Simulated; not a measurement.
# Electron–phonon coupling in Ag

Silver (Ag), cubic, space group Fm3̄m (No. 225), with a = 4.150 Å. Computed with PBE: phonons by linear response on 4 × 4 × 4 wavevectors.

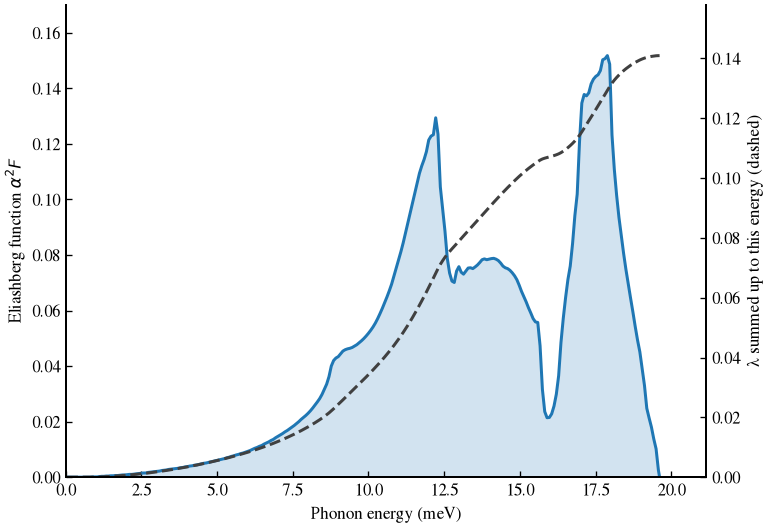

α²F counts the phonons at each energy, weighted by how strongly they scatter electrons at the Fermi level; λ is twice the integral of α²F(ω)/ω. The dashed line ends at λ = 0.14. Phonons under 12.3 meV supply half of it. The logarithmic mean of the phonon energies, weighted by the coupling, is 11.8 meV.

The run (DFPT phonons and electron-phonon coupling, PBE, Ag, 1 atom, k-mesh 12×12×12, cutoff 1006.8 eV, q-mesh 4×4×4) took 2.1 min on 8 threads of Intel Xeon Platinum 8581C at 2.10GHz (Emerald Rapids), shared host.
